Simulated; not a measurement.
Pt: single-point calculation

- system: Pt (Fm-3m, 1 atom in the cell)
- method: DFT LDA, scalar-relativistic, plane waves, PAW, PAW set soft_1, no spin polarisation

The structure derives from an entry of the Crystallography Open Database.

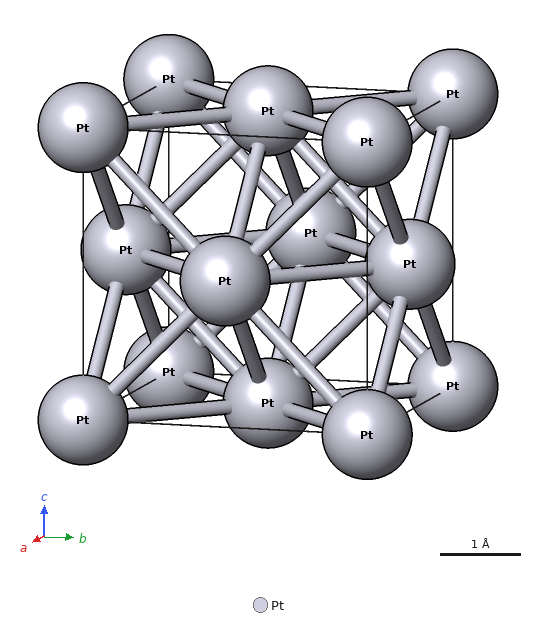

Fig. 1: The input geometry (ball-and-stick view of the cell 4 times as large as that of the calculation, set on its symmetry axes, seen slightly off an axis).

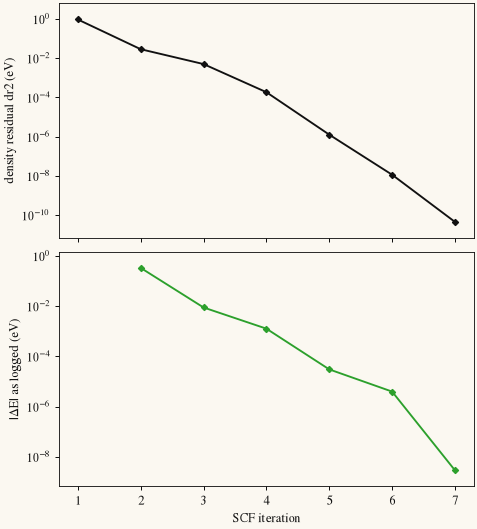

Fig. 2: Convergence of the self-consistent field: density residual dr2 and size of the energy change against the SCF iteration. The residual falls at every step.

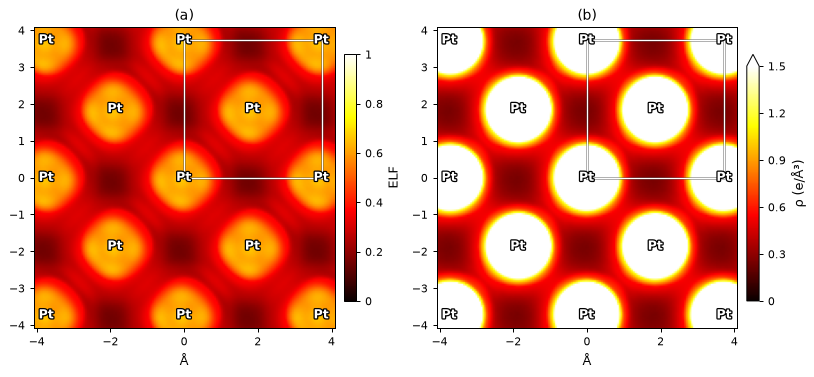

Fig. 3: (a) ELF; (b) valence electron density on the (100) plane of the conventional cell. Pt–Pt (2.64 Å): ρ is about 0.48 e/Å³ halfway; the ELF is about 0.30 at the midpoint; no localised pair between them. Away from the nuclei the density in this plane falls to 0.18 e/Å³ at its lowest. The strong features right at Pt lie inside the PAW spheres (semicore, d or f shells) and say nothing about bonding. In a PAW calculation such maps are meaningful between the atoms, not at the nuclei.

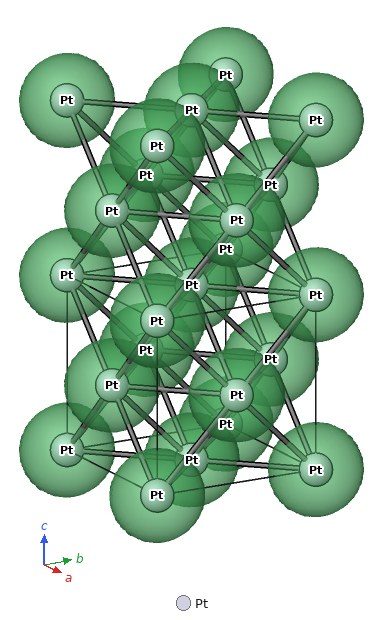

Fig. 4: Isosurface of the valence pseudo-density at 1 e/Å³ (green), seen at an oblique angle. Sticks mark near contacts. The outline is the cell set on symmetry axes. At this value the density breaks into separate islands; it holds about 75 % of the electrons treated as valence (semicore included). It is pinched off along the Pt–Pt (2.64 Å) contacts. On the grid the lowest density along these lines, outside the cores, is 0.48 e/Å³ (Pt–Pt, 2.64 Å).

The input and output of the run follow.

**The input**
```yaml
crystal:
  lattice:
    - [0.0, 1.8655375116, 1.8655375116]
    - [1.8655375116, 0.0, 1.8655375116]
    - [1.8655375116, 1.8655375116, 0.0]
  atoms:
    - { symbol: Pt, position: [0.0, 0.0, 0.0] }
basis:
  ecutwfc: 420
kpoints:
  mp_grid: { grid: [22, 22, 22] }
hamiltonian:
  xc: lda
  pseudopotentials: { kind: paw, paw: { folder: soft_1 } }
scf:
  occupations: { method: gaussian, width: 0.15 }
output:
  forces: true
  stress: true
  eigenvalues: true
  write_density: true
  write_potential: true
  elf: true
  volumetric_format: npy
```

Launch command:
```bash
dft run input.yaml --threads 1 --pin off --max-ram 2048MiB --backend cpu --events-out ev --progress --plain --runs-dir out
```

**What the program printed**
```
Warning: [file] the record states the generating functional pbe (its physics header spells it `PBE`), which answers neither for hamiltonian.xc's functional nor for the lda family's — results may be inconsistent (PPs are generated against a specific XC)
Engine: dft, x86_64-unknown-linux-gnu
Pseudopotentials: kind: paw
Pseudopotential: Pt, paw, valence charge 18, recommended cutoff 420 eV (normal), [file]
Functional definition: SPW92
  exchange = slater_x
  correlation = pw_c
Crystal: 1 atoms, lattice volume = 12.985 Å³
Basis set: ecut = 420 eV, 259 PW (Γ)
Bands: 13, of which v1, the nominal top of the filled ones, is band 9 counted from 1 (8 counted from 0)
Symmetry: 48 space group operations
Space group: Fm-3m (ITA 225), of the structure as read, at distance tolerance 2.4e-5 Å
k-points: 328 of 10648
Non-local potential: Pt, projectors of the file, l = 0: 3, l = 1: 2, l = 2: 2, l = 3: 1
PAW form: soft (Blöchl's): semilocal exchange-correlation on the pseudo side does not see the compensation charge
PAW frozen core: Pt, regenerated for the run's functional, and the local potential with it (the file was generated under x = pbe(κ = 0.804, μ = 0.2195149727645171), c = pbe(β = 0.06672455060314922))
PAW one-centre angular grid: Pt, 590 points (default); XC on 64 Gauss nodes
Initial density: superposition of atomic densities (chi_scale 0.1, normalization cell)
Initial wavefunctions: pseudopotential atomic-orbital guess
Functional: x = slater, c = lda
SCF iter   1: F=—  HF=-12246.364769 eV  |F-HF|=—  |Δ(HF+E_count)|=         —  Δρ=9.44e-2  dr2=9.40e-1  ethr=3.10e-3  ⟨swp⟩=5.0  Hψ=22132  notcnv=0
preconditioner: auto → none  [metal: Δε(μ)=0.006 eV  Ē_g=15.762 eV  σ=0.150 eV  W_gap=0.02  n_scr=0 (ndim 8)  ℏωp=32.6 eV  f_vac=0.000  D(μ)=1.32/eV (n_scr^D=14)]
SCF iter   2: F=—  HF=-12246.030107 eV  |F-HF|=—  |Δ(HF+E_count)|=   3.35e-1  Δρ=2.69e-2  dr2=2.87e-2  ethr=3.10e-3  ⟨swp⟩=2.3  Hψ=9596  notcnv=0  defer=6
SCF iter   3: F=—  HF=-12246.021232 eV  |F-HF|=—  |Δ(HF+E_count)|=   8.87e-3  Δρ=1.18e-2  dr2=5.02e-3  ethr=1.59e-4  ⟨swp⟩=2.3  Hψ=7377  notcnv=0  defer=6
SCF iter   4: F=—  HF=-12246.019960 eV  |F-HF|=—  |Δ(HF+E_count)|=   1.27e-3  Δρ=2.31e-3  dr2=1.85e-4  ethr=2.79e-5  ⟨swp⟩=1.0  Hψ=4258  notcnv=0  defer=6
SCF iter   5: F=—  HF=-12246.019930 eV  |F-HF|=—  |Δ(HF+E_count)|=   3.03e-5  Δρ=1.88e-4  dr2=1.27e-6  ethr=1.03e-6  ⟨swp⟩=2.1  Hψ=5569  notcnv=0  defer=6
SCF iter   6: F=—  HF=-12246.019934 eV  |F-HF|=—  |Δ(HF+E_count)|=   3.95e-6  Δρ=1.62e-5  dr2=1.15e-8  ethr=5.56e-10  ⟨swp⟩=8.3  Hψ=27480  notcnv=0
SCF iter   7: F=-12246.019934 eV  HF=-12246.019934 eV  |F-HF|=3.64e-11  |Δ(HF+E_count)|=   2.89e-9  Δρ=9.36e-7  dr2=4.54e-11  ethr=6.37e-11  ⟨swp⟩=4.0  Hψ=20921  notcnv=0
SCF 1 converged in 7 iterations: F = -12246.019934 eV  dr2 = 4.54e-11
  greatest PAW one-centre occupation: 1.000 electrons in one spin orbital (limit 2), on the Pt atom at site 0 (counted from 0), in its partial waves of l = 0
SCF converged after 7 iterations
Free energy (F): -12246.019934 eV
Harris-Foulkes:  -12246.019934 eV  (|F-HF|=3.64e-11)
Internal energy: -12246.004258 eV  (E = F + TS)
E sigma→0 (E₀):  -12246.012096 eV
Entropy (-TS):   -0.015676 eV (-15.676 meV/atom)
Fermi energy:    28.060290 eV
--- Per-component energies (eV) ---
  E_band       = -59.606735
  E_kinetic    = 604.193048
  E_local      = -1233.161532  (includes V_loc(G=0)·N_el)
  E_nonlocal   = 212.068928
  E_hartree    = 478.758883
  E_xc         = -233.874254
  E_vxc        = -274.824136  (∫ρ·V_xc dr)
  E_paw        = -9207.906935  (= ΣΔE_a)
  E_vpaw       = -325.401539  (= ΣTr[D̂ρ^β])
  E_aug_tail   = 0.000967  (compensation charges beyond the density's cutoff)
  E_ewald      = -2866.547271
  E_core_change = 0.463908  (= ΣΔE_core)
  E_smearing   = -0.015676  (= −TS)
  E_closure    = 0.000000  (closes the sum)
  Σ components = -12246.019934   (vs F -12246.019934, Δ=0.00e0)
--- Forces (eV/Å), atoms counted from 1 ---
  atom   1  Pt     0.00000000     0.00000000    -0.00000000
  max |Σ_I F_I| component: 6.98e-32 eV/Å
--- Stress (GPa, compression-positive) ---
       55.175297       0.000000      -0.000000
        0.000000      55.175297       0.000000
       -0.000000      -0.000000      55.175297
  P = ⅓ Tr σ = 55.1753 GPa (551.753 kbar)
--- Band table (eV; the first three rows and the last of 328) ---
  k-point 0: bands = ["-71.2510", "-24.9459", "-24.9459", "-24.9459", "15.9781", "23.1977", "23.1977", "23.1977", "25.9877", "25.9877", "42.1709", "47.9049", "47.9049"]
  k-point 1: bands = ["-71.2496", "-24.9633", "-24.9483", "-24.9483", "16.0764", "23.1479", "23.2399", "23.2399", "25.9605", "25.9605", "42.3369", "47.4304", "48.0650"]
  k-point 2: bands = ["-71.2456", "-25.0138", "-24.9553", "-24.9553", "16.3640", "23.0135", "23.3562", "23.3562", "25.8934", "25.8934", "42.8089", "46.3659", "48.5369"]
  k-point 327: bands = ["-71.1595", "-25.5247", "-25.4576", "-25.2601", "20.7796", "21.8253", "22.7424", "25.4953", "28.7387", "36.2160", "36.5470", "37.6952", "41.5296"]
```

**Summary**

```tsv
quantity	value
outcome	converged
space group (tolerance 0.01 Å)	Fm-3m (225)
electrons treated	18
free energy	−12246.0199 eV
Fermi energy	28.060 eV
gap on the k-point mesh	none (metallic)
pressure	55.18 GPa
largest force (length of the vector)	under 0.001 eV/Å
hardware	1 thread of Intel Xeon (Granite Rapids), 32 GiB of memory available, shared host
wall time	2.4 s
peak memory	0.39 GiB
```

**Remarks**

Warnings of the run: the PAW datasets were made with another functional. Spin–orbit coupling is left out, which matters for Pt. The cell is under a pressure of 55 GPa at this level, so it is not at its equilibrium volume.
